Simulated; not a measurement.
**SiC (F-43m): Mg_i (void), q = +2**

Wanted: the geometry of Mg_i (void) at charge +2 in SiC (F-43m), and the states that it brings. We take a cell of 54 host atoms with 1 Mg put in.

Main program and level: unnamed code; plane-wave PAW DFT, r2SCAN; relaxation and single points of a defect supercell at fixed charge in a uniform background.

## Step 1: The structure

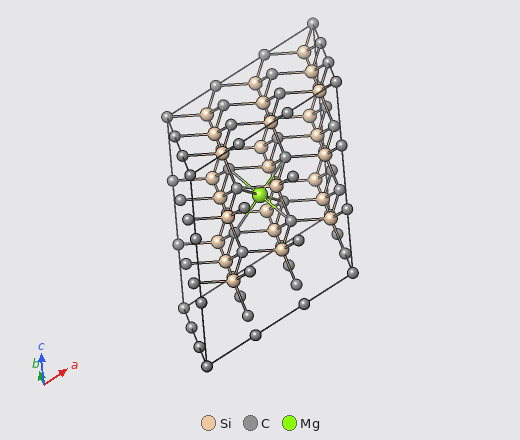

Start, viewed slightly off an axis; silicon light orange, carbon grey, magnesium green. Bonds to atoms that aren't drawn are left out. Some periodic images of atoms are drawn too.

The cell holds 55 atoms: 27 Si, 27 C and 1 Mg. Its edges and angles: a = 9.242 Å, b = 9.242 Å, c = 9.242 Å, α = 60.0°, β = 60.0°, γ = 60.0°. It derives from SiC (space group F-43m). Nearest the centre at fractional (0.250, 0.250, 0.917): Mg55 at 0.00 Å, Si25 at 1.89 Å, Si7 at 1.89 Å, Si19 at 1.89 Å, Si29 at 1.89 Å, C20 at 2.18 Å, C8 at 2.18 Å, C2 at 2.18 Å. The cell carries charge +2.

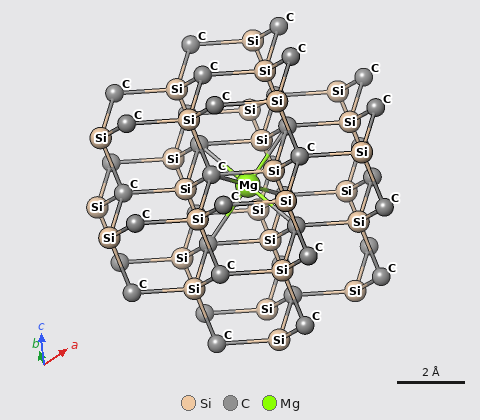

The atoms within 5 Å of the centre.

Known beforehand: the electronic dielectric constant, 7.06, and the static one, 10.43, computed on the host (DFPT, PBEsol, on the r2SCAN cell), and a cell off the functional's own equilibrium shifts the ionic part.

The cell's shortest repeat is 9.2 Å.

## Step 2: Relaxation, r2SCAN

Each atom starts 0.05 Å or so off its site in a random direction: a symmetric start keeps its symmetry, and would miss off-centre moves and Jahn–Teller distortions. Forces are taken on a 2×2×2 shifted mesh. The cell holds 2 electrons fewer than the neutral one, with a uniform background that keeps it neutral on the whole.

qp2.relax/input.yaml reads:

```yaml
crystal:
  lattice:
    - [0.0, 6.53488873, 6.53488873]
    - [6.53488873, 0.0, 6.53488873]
    - [6.53488873, 6.53488873, 0.0]
  atoms:
    - { symbol: Si, position: [0.0, 0.0, 0.0] }
    - { symbol: C, position: [0.08333333, 0.08333333, 0.08333333] }
    - { symbol: Si, position: [0.0, 0.0, 0.33333333] }
    - { symbol: C, position: [0.08333333, 0.08333333, 0.41666667] }
    - { symbol: Si, position: [0.0, 0.0, 0.66666667] }
    - { symbol: C, position: [0.08333333, 0.08333333, 0.75] }
    - { symbol: Si, position: [0.0, 0.33333333, 0.0] }
    - { symbol: C, position: [0.08333333, 0.41666667, 0.08333333] }
    - { symbol: Si, position: [0.0, 0.33333333, 0.33333333] }
    - { symbol: C, position: [0.08333333, 0.41666667, 0.41666667] }
    - { symbol: Si, position: [0.0, 0.33333333, 0.66666667] }
    - { symbol: C, position: [0.08333333, 0.41666667, 0.75] }
    - { symbol: Si, position: [0.0, 0.66666667, 0.0] }
    - { symbol: C, position: [0.08333333, 0.75, 0.08333333] }
    - { symbol: Si, position: [0.0, 0.66666667, 0.33333333] }
    - { symbol: C, position: [0.08333333, 0.75, 0.41666667] }
    - { symbol: Si, position: [0.0, 0.66666667, 0.66666667] }
    - { symbol: C, position: [0.08333333, 0.75, 0.75] }
    - { symbol: Si, position: [0.33333333, 0.0, 0.0] }
    - { symbol: C, position: [0.41666667, 0.08333333, 0.08333333] }
    - { symbol: Si, position: [0.33333333, 0.0, 0.33333333] }
    - { symbol: C, position: [0.41666667, 0.08333333, 0.41666667] }
    - { symbol: Si, position: [0.33333333, 0.0, 0.66666667] }
    - { symbol: C, position: [0.41666667, 0.08333333, 0.75] }
    - { symbol: Si, position: [0.33333333, 0.33333333, 0.0] }
    - { symbol: C, position: [0.41666667, 0.41666667, 0.08333333] }
    - { symbol: Si, position: [0.33333333, 0.33333333, 0.33333333] }
    - { symbol: C, position: [0.41666667, 0.41666667, 0.41666667] }
    - { symbol: Si, position: [0.33333333, 0.33333333, 0.66666667] }
    - { symbol: C, position: [0.41666667, 0.41666667, 0.75] }
    - { symbol: Si, position: [0.33333333, 0.66666667, 0.0] }
    - { symbol: C, position: [0.41666667, 0.75, 0.08333333] }
    - { symbol: Si, position: [0.33333333, 0.66666667, 0.33333333] }
    - { symbol: C, position: [0.41666667, 0.75, 0.41666667] }
    - { symbol: Si, position: [0.33333333, 0.66666667, 0.66666667] }
    - { symbol: C, position: [0.41666667, 0.75, 0.75] }
    - { symbol: Si, position: [0.66666667, 0.0, 0.0] }
    - { symbol: C, position: [0.75, 0.08333333, 0.08333333] }
    - { symbol: Si, position: [0.66666667, 0.0, 0.33333333] }
    - { symbol: C, position: [0.75, 0.08333333, 0.41666667] }
    - { symbol: Si, position: [0.66666667, 0.0, 0.66666667] }
    - { symbol: C, position: [0.75, 0.08333333, 0.75] }
    - { symbol: Si, position: [0.66666667, 0.33333333, 0.0] }
    - { symbol: C, position: [0.75, 0.41666667, 0.08333333] }
    - { symbol: Si, position: [0.66666667, 0.33333333, 0.33333333] }
    - { symbol: C, position: [0.75, 0.41666667, 0.41666667] }
    - { symbol: Si, position: [0.66666667, 0.33333333, 0.66666667] }
    - { symbol: C, position: [0.75, 0.41666667, 0.75] }
    - { symbol: Si, position: [0.66666667, 0.66666667, 0.0] }
    - { symbol: C, position: [0.75, 0.75, 0.08333333] }
    - { symbol: Si, position: [0.66666667, 0.66666667, 0.33333333] }
    - { symbol: C, position: [0.75, 0.75, 0.41666667] }
    - { symbol: Si, position: [0.66666667, 0.66666667, 0.66666667] }
    - { symbol: C, position: [0.75, 0.75, 0.75] }
    - { symbol: Mg, position: [0.25, 0.25, 0.916667] }
  host:
    repeats: [3, 3, 3]
    atoms:
      - { symbol: Si, position: [0.0, 0.0, 0.0] }
      - { symbol: C, position: [0.25, 0.25, 0.25] }
total_charge: 2
basis:
  ecutwfc: 500
  xc_grid: 2
hamiltonian:
  xc: r2scan
  pseudopotentials: { kind: paw, paw: { folder: soft_1 } }
kpoints:
  mp_grid: { grid: [2, 2, 2], shift: [0.5, 0.5, 0.5] }
scf:
  occupations: { method: fixed }
  max_iter: 80
output:
  forces: true
  charged_corrections:
    epsilon: 7.06
    static_epsilon: 10.43
    defect_position: [0.25, 0.25, 0.916667]
relax:
  f_tol: 0.02
  max_steps: 80
  random_displacement: { amplitude: 0.05, seed: 622 }
checkpoint:
  write: "../qp2.relax.run"
  compress: false
  write_wavefunctions: true
  write_every: 100000
```

Started as:

```console
dft run input.yaml --threads 4 --pin off --max-ram 7536MiB --backend cpu --events-out ev --progress --plain --runs-dir out
```

Numbers of over 12 decimals in the logs are rounded to 6 here.

Log:

```text
[... repeated set-up lines and file paths are left out, and long positions are rounded to six places ...]
Engine: dft, aarch64-unknown-linux-gnu
Pseudopotentials: kind: paw
Pseudopotential: Si, paw, valence charge 4, recommended cutoff 500 eV (meta_gga), soft_1/Si.paw
Pseudopotential: C, paw, valence charge 4, recommended cutoff 500 eV (meta_gga), soft_1/C.paw
Pseudopotential: Mg, paw, valence charge 10, recommended cutoff 500 eV (meta_gga), soft_1/Mg.paw
Functional definition: r2SCAN
  parameter k0 = 0.174
  parameter k1 = 0.065
  parameter a1 = 4.9479
  exchange = r2scan_x(k0 = k0, k1 = k1, a1 = a1)
  correlation = r2scan_c
Crystal: 55 atoms, lattice volume = 558.142 Å³
Basis set: ecut = 500 eV, 14163 PW (Γ), exchange–correlation on 144×144×144 points (8 copies of the dense FFT grid, shifted against one another)
Bands: 167, of which v1, the nominal top of the filled ones, is band 112 counted from 1 (111 counted from 0)
Symmetry: 1 space group operations
k-points: 4 of 8 (time reversal used)
Non-local potential: Si, projectors of the file, l = 0: 2, l = 1: 2, l = 2: 1
Non-local potential: C, projectors of the file, l = 0: 2, l = 1: 2, l = 2: 1
Non-local potential: Mg, projectors of the file, l = 0: 3, l = 1: 2, l = 2: 1
PAW form: soft (Blöchl's): semilocal exchange-correlation on the pseudo side does not see the compensation charge
PAW frozen core: Si, regenerated for the run's functional (the file was generated under x = pbe(κ = 0.804, μ = 0.219515), c = pbe(β = 0.066725))
PAW frozen core: C, regenerated for the run's functional (the file was generated under x = pbe(κ = 0.804, μ = 0.219515), c = pbe(β = 0.066725))
PAW frozen core: Mg, regenerated for the run's functional (the file was generated under x = pbe(κ = 0.804, μ = 0.219515), c = pbe(β = 0.066725))
PAW one-centre angular grid: Si, 302 points (default); XC on 160 Gauss nodes
PAW one-centre angular grid: C, 302 points (default); XC on 219 of its mesh's 2255 points in the sphere
PAW one-centre angular grid: Mg, 302 points (default); XC on 224 Gauss nodes
Initial density: superposition of atomic densities (chi_scale 0.1, normalization cell, long waves kept (reshape's long-wave potential 0.20 eV rms))
Initial wavefunctions: pseudopotential atomic-orbital guess
Functional: x = r2scan, c = r2scan; τ floored in thin density (d = 2e-4 eV/Å³)
SCF iter   1: F=—  HF=-26032.203797 eV  |F-HF|=—  |Δ(HF+E_count)|=         —  Δρ=1.35e-1  dr2=1.30e2  dr2_τ=1.38e1  ethr=3.10e-3  ⟨swp⟩=5.0  Hψ=2350  notcnv=0  defer=196
preconditioner: auto → Resta (q_TF=auto, 2.343 Å⁻¹)  ε∞=3.9  [insulator: Δε(μ)=3.215 eV  Ē_g=13.545 eV  n_scr=112 (ndim 8)  ℏωp=23.1 eV  f_vac=0.000  ε∞_Penn≈3.9]
SCF iter   2: F=—  HF=-25999.200403 eV  |F-HF|=—  |Δ(HF+E_count)|=    3.30e1  Δρ=5.12e-2  dr2=1.54e1  dr2_τ=1.36e0  ethr=3.10e-3  ⟨swp⟩=3.2  Hψ=1448  notcnv=0  defer=206
SCF iter   3: F=—  HF=-25999.340663 eV  |F-HF|=—  |Δ(HF+E_count)|=   1.40e-1  Δρ=1.85e-2  dr2=1.34e0  dr2_τ=5.45e-2  ethr=3.10e-3  ⟨swp⟩=3.0  Hψ=972  notcnv=0  defer=202
SCF iter   4: F=—  HF=-25999.598961 eV  |F-HF|=—  |Δ(HF+E_count)|=   2.58e-1  Δρ=2.65e-3  dr2=3.00e-2  dr2_τ=3.70e-3  ethr=6.00e-4  ⟨swp⟩=3.0  Hψ=1084  notcnv=0  defer=208
SCF iter   5: F=—  HF=-25999.601983 eV  |F-HF|=—  |Δ(HF+E_count)|=   3.02e-3  Δρ=5.50e-4  dr2=1.31e-3  dr2_τ=1.06e-4  ethr=1.34e-5  ⟨swp⟩=2.5  Hψ=986  notcnv=0  defer=212
SCF iter   6: F=—  HF=-25999.602237 eV  |F-HF|=—  |Δ(HF+E_count)|=   2.54e-4  Δρ=1.59e-4  dr2=1.51e-4  dr2_τ=2.06e-5  ethr=5.86e-7  ⟨swp⟩=2.0  Hψ=927  notcnv=0  defer=212
SCF iter   7: F=-25999.602236 eV  HF=-25999.602237 eV  |F-HF|=1.12e-6  |Δ(HF+E_count)|=   2.81e-7  Δρ=3.57e-5  dr2=6.77e-6  dr2_τ=6.27e-7  ethr=4.46e-9  ⟨swp⟩=3.8  Hψ=2487  notcnv=0
SCF 1 converged in 7 iterations: F = -25999.602236 eV  dr2 = 6.77e-6
  greatest PAW one-centre occupation: 1.000 electrons in one spin orbital (limit 2), on the Mg atom at site 54 (counted from 0), in its partial waves of l = 1
relax step   1: F+E_penalty+E_count = -25999.60223592 eV  Δ(F+E_penalty+E_count) = +0.000e0 eV  max|allowed force component| = 1.027e1 eV/Å  Δτ_max = 0.0000 Å  (7 SCF iters, dr2 threshold 1.00e-5 eV, accepted)
[... the SCF cycles and remarks between the steps are left out from here to the last step ...]
relax step   2: F+E_penalty+E_count = -26006.26162427 eV  Δ(F+E_penalty+E_count) = -6.659e0 eV  max|allowed force component| = 3.372e0 eV/Å  Δτ_max = 0.1941 Å  (6 SCF iters, dr2 threshold 1.00e-4 eV, accepted)
relax step   3: F+E_penalty+E_count = -26007.39031002 eV  Δ(F+E_penalty+E_count) = -1.129e0 eV  max|allowed force component| = 2.476e-1 eV/Å  Δτ_max = 0.0932 Å  (5 SCF iters, dr2 threshold 1.00e-4 eV, accepted)
relax step   4: F+E_penalty+E_count = -26007.40655621 eV  Δ(F+E_penalty+E_count) = -1.625e-2 eV  max|allowed force component| = 4.451e-2 eV/Å  Δτ_max = 0.0109 Å  (5 SCF iters, dr2 threshold 3.83e-6 eV, accepted)
SCF iter   1: F=—  HF=-26007.407479 eV  |F-HF|=—  |Δ(HF+E_count)|=         —  Δρ=2.73e-4  dr2=4.61e-4  dr2_τ=3.34e-4  ethr=2.46e-6  ⟨swp⟩=5.0  Hψ=1324  notcnv=0  defer=212
SCF iter   2: F=—  HF=-26007.407491 eV  |F-HF|=—  |Δ(HF+E_count)|=   1.15e-5  Δρ=1.49e-4  dr2=1.12e-4  dr2_τ=1.34e-6  ethr=2.06e-7  ⟨swp⟩=2.8  Hψ=1130  notcnv=0  defer=212
SCF iter   3: F=—  HF=-26007.407486 eV  |F-HF|=—  |Δ(HF+E_count)|=   4.53e-6  Δρ=2.19e-5  dr2=1.78e-6  dr2_τ=1.70e-7  ethr=5.01e-8  ⟨swp⟩=2.0  Hψ=923  notcnv=0  defer=204
SCF iter   4: F=—  HF=-26007.407256 eV  |F-HF|=—  |Δ(HF+E_count)|=   2.30e-4  Δρ=6.18e-6  dr2=1.71e-7  dr2_τ=1.94e-8  ethr=7.96e-10  ⟨swp⟩=2.0  Hψ=923  notcnv=0  defer=197
SCF iter   5: F=-26007.407256 eV  HF=-26007.407256 eV  |F-HF|=3.17e-9  |Δ(HF+E_count)|=   5.87e-8  Δρ=1.45e-6  dr2=1.32e-8  dr2_τ=2.04e-9  ethr=4.46e-11  ⟨swp⟩=5.0  Hψ=2065  notcnv=0
SCF 5 converged in 5 iterations: F = -26007.407256 eV  dr2 = 1.32e-8
relax step   5: F+E_penalty+E_count = -26007.40725602 eV  Δ(F+E_penalty+E_count) = -6.998e-4 eV  max|allowed force component| = 6.278e-3 eV/Å  Δτ_max = 0.0045 Å  (5 SCF iters, accepted)
NSCF: frozen V_eff on 4 k-points
the band table was solved once a step of the walk had ended and its energy, with any forces and stress, was formed, with the checks that follow a solve (3952 applications of the Hamiltonian). They found nothing against the state; [...]
iter 1 solved again at ethr=5.89e-12 eV; its pass at ethr=3.10e-3 eV (dr2=1.32e-8 eV) is discarded
SCF iter   1: F=—  HF=-26007.407256 eV  |F-HF|=—  |Δ(HF+E_count)|=         —  Δρ=1.45e-6  dr2=1.32e-8  dr2_τ=2.03e-9  ethr=5.89e-12  ⟨swp⟩=1.0  Hψ=1868  notcnv=0
SCF iter   2: F=-26007.407256 eV  HF=-26007.407256 eV  |F-HF|=1.19e-9  |Δ(HF+E_count)|=  6.80e-10  Δρ=6.92e-7  dr2=2.45e-9  dr2_τ=1.38e-10  ethr=5.89e-12  ⟨swp⟩=3.0  Hψ=1550  notcnv=0
SCF 6 converged in 2 iterations: F = -26007.407256 eV  dr2 = 2.45e-9
NSCF: frozen V_eff on 4 k-points
the band table was solved once a step of the walk had ended and its energy, with any forces and stress, was formed, with the checks that follow a solve (2506 applications of the Hamiltonian). They found nothing against the state; [...]
SCF converged after 2 iterations
Free energy (F): -26007.407256 eV
Harris-Foulkes:  -26007.407256 eV  (|F-HF|=1.19e-9)
Internal energy: -26007.407256 eV  (E = F + TS)
E sigma→0 (E₀):  -26007.407256 eV
Fermi energy:    9.583541 eV
--- Per-component energies (eV) ---
  E_band       = 407.099932
  E_kinetic    = 3669.891994
  E_local      = -4594.316569  (includes V_loc(G=0)·N_el)
  E_nonlocal   = 1379.489967
  E_hartree    = 1652.989290
  E_xc         = -2751.556855
  E_vxc        = -3199.129865  (∫ρ·V_xc dr)
  E_paw        = -17038.197928  (= ΣΔE_a)
  E_vpaw       = -303.719802  (= ΣTr[D̂ρ^β])
  E_aug_tail   = 0.000369  (compensation charges beyond the density's cutoff)
  E_vtau       = 148.905352  (kinetic-family band-sum trace: ∫τ·v_τ [+ j·A + Jᵃ·Aᵃ] dr)
  E_ewald      = -8322.948727
  E_core_change = -2.758797  (= ΣΔE_core)
  E_smearing   = -0.000000  (= −TS)
  E_closure    = -0.000000  (closes the sum)
  E_deformation_potential = 37.026539  (in the stress; not in F)
  Σ components = -26007.407256   (vs F -26007.407256, Δ=0.00e0)
--- Forces (eV/Å), atoms counted from 1 ---
  atom   1  Si    -0.00167817    -0.00106179    -0.00368739
  atom   2  C      0.00145987     0.00060846     0.00282940
  [... 4 atoms left out ...]
  atom   7  Si    -0.00159095    -0.00566101    -0.00314670
  atom   8  C     -0.00010052     0.00294384     0.00190869
  [... 10 atoms left out ...]
  atom  19  Si    -0.00395439    -0.00267522     0.00138671
  atom  20  C      0.00039265    -0.00099636     0.00209235
  [... 3 atoms left out ...]
  atom  24  C      0.00488276     0.00029679     0.00166733
  atom  25  Si     0.00128117     0.00372992     0.00216108
  [... 3 atoms left out ...]
  atom  29  Si    -0.00406107    -0.00255904    -0.00622849
  atom  30  C      0.00321708     0.00202233     0.00115742
  [... 24 atoms left out ...]
  atom  55  Mg    -0.00317471    -0.00276203    -0.00168008
  max |Σ_I F_I| component: 3.09e-3 eV/Å
--- Charged-cell corrections in eV (Makov–Payne, q = +2.000 e, ε = 10.430) ---
  F (periodic)     = -26007.407256  (uncorrected; the corrections below are reported, never added to it)
  E_corr1          = +0.968625  (monopole, q²α_M/2εL)
  F Makov-Payne    = -26006.438631  (F + E_corr1; no measured alignment; for a localised charge, not one spread in a band: unchecked)
  no potential alignment in this run, which stands beside a crystal: run the host's input off dft write-host-input, and read the two finished runs by dft place-levels (neither reads a slab, a wire or a sheet, whose cell leaves a vacuum)
--- Band table (eV) ---
  k-point 0: bands = ["-68.1126", "-33.2625", "-33.2611", "-33.2610", [... 159 left out ...] "18.1425", "18.5828", "18.5828", "18.6601"]
  k-point 1: bands = ["-68.1126", "-33.2625", "-33.2611", "-33.2610", [... 159 left out ...] "18.2064", "18.2980", "18.3714", "18.4286"]
  [... further k-points left out ...]
--- Relaxed structure (5 steps of the walk, 5 accepted, 0 SCFs on fresh bases) ---
  F+E_penalty+E_count = -26007.40725602 eV   max|allowed force component| = 6.278e-3 eV/Å
  atoms:
    - { symbol: Si, position: [-0.000889, -0.000794, -0.001167] }
    - { symbol: C, position: [0.083142, 0.083207, 0.083078] }
    [... 4 atoms left out ...]
    - { symbol: Si, position: [-0.032375, 0.343581, 0.010622] }
    - { symbol: C, position: [0.083154, 0.416072, 0.083068] }
    [... 10 atoms left out ...]
    - { symbol: Si, position: [0.343485, -0.032350, 0.010661] }
    - { symbol: C, position: [0.415966, 0.083240, 0.083095] }
    [... 3 atoms left out ...]
    - { symbol: C, position: [0.415979, 0.083210, 0.750240] }
    - { symbol: Si, position: [0.343557, 0.343685, 0.010676] }
    [... 3 atoms left out ...]
    - { symbol: Si, position: [0.343546, 0.343637, 0.634660] }
    - { symbol: C, position: [0.415990, 0.416072, 0.750239] }
    [... 24 atoms left out ...]
    - { symbol: Mg, position: [0.249625, 0.249646, 0.916661] }
```

Wall time 2.4 min (4 threads of Arm Neoverse V1, shared host); peak memory 2.8 GiB; 9.3 min of CPU time.

Step by step:

| step | energy less that of the first step (eV) | largest force component (eV/Å) |
| --- | --- | --- |
| 1 | 0.0000 | 10.2713 |
| 2 | -6.6594 | 3.3719 |
| 3 | -7.7881 | 0.2476 |
| 4 | -7.8043 | 0.0445 |
| 5 | -7.8050 | 0.0063 |

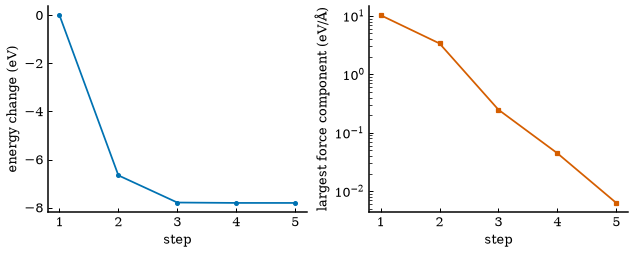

Energy and largest force along the relaxation.

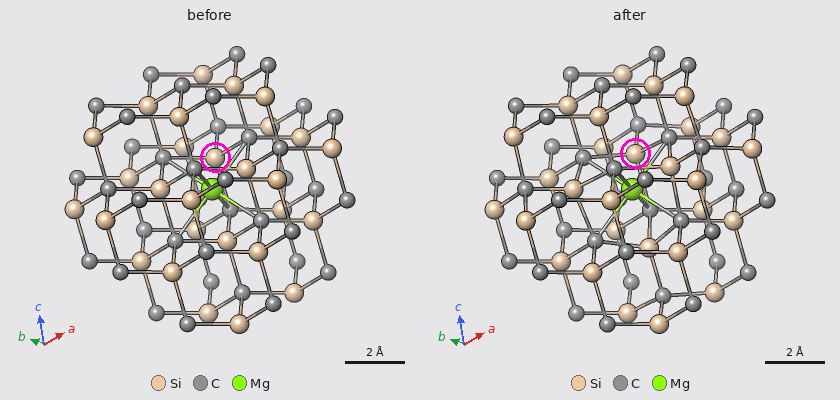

Before and after: the atoms that start within 5 Å of the centre. Si25, which moves most, is ringed if it is among them.

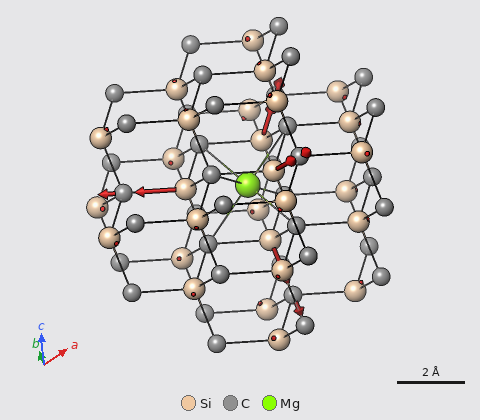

Displacements in the relaxation from the typed sites near the centre, exaggerated, the mean shift taken out; the longest in the cell stands for 0.24 Å.

The atoms that moved most (Å, from the sites as typed, ahead of the random displacement, the mean shift of all atoms taken out):

| atom | dx | dy | dz | length |
| --- | --- | --- | --- | --- |
| Si25 | 0.140 | 0.139 | 0.140 | 0.242 |
| Si29 | -0.139 | -0.140 | 0.139 | 0.241 |
| Si19 | -0.139 | 0.139 | -0.140 | 0.241 |
| Si7 | 0.139 | -0.139 | -0.139 | 0.241 |
| C26 | 0.060 | 0.060 | 0.060 | 0.105 |
| C28 | -0.060 | -0.060 | 0.060 | 0.104 |
| C32 | -0.060 | 0.060 | -0.060 | 0.104 |
| C44 | 0.060 | -0.060 | -0.060 | 0.104 |

The largest force component ends at 0.0063 eV/Å, within the tolerance of 0.02 eV/Å. The energy fell by 7.81 eV, counted from the randomly displaced start.

Neighbours of Mg55 at the end:

| atom | distance (Å) |
| --- | --- |
| Si25 | 2.128 |
| Si19 | 2.128 |
| Si7 | 2.128 |
| Si29 | 2.128 |
| C20 | 2.175 |
| C30 | 2.175 |
| C8 | 2.175 |
| C24 | 2.175 |
| C12 | 2.176 |
| C2 | 2.176 |

[end of part 1 of 2]

[Logs are printed without paths, hosts, clocks, repeated set-up lines and the standing remarks that a program may print on its own settings, such as how far it seeks lower states.]

[Hosts, paths, dates, database ids (printed as entryN), source tags and the programs' standing remarks are cut or masked in the printed files.]

[A defect's name tells the site on which it was built; relaxed atoms can leave that site.]

[For some hosts the program warned that the k-mesh of the response run may be too coarse for force constants and the static dielectric constant; such warnings are not shown here.]
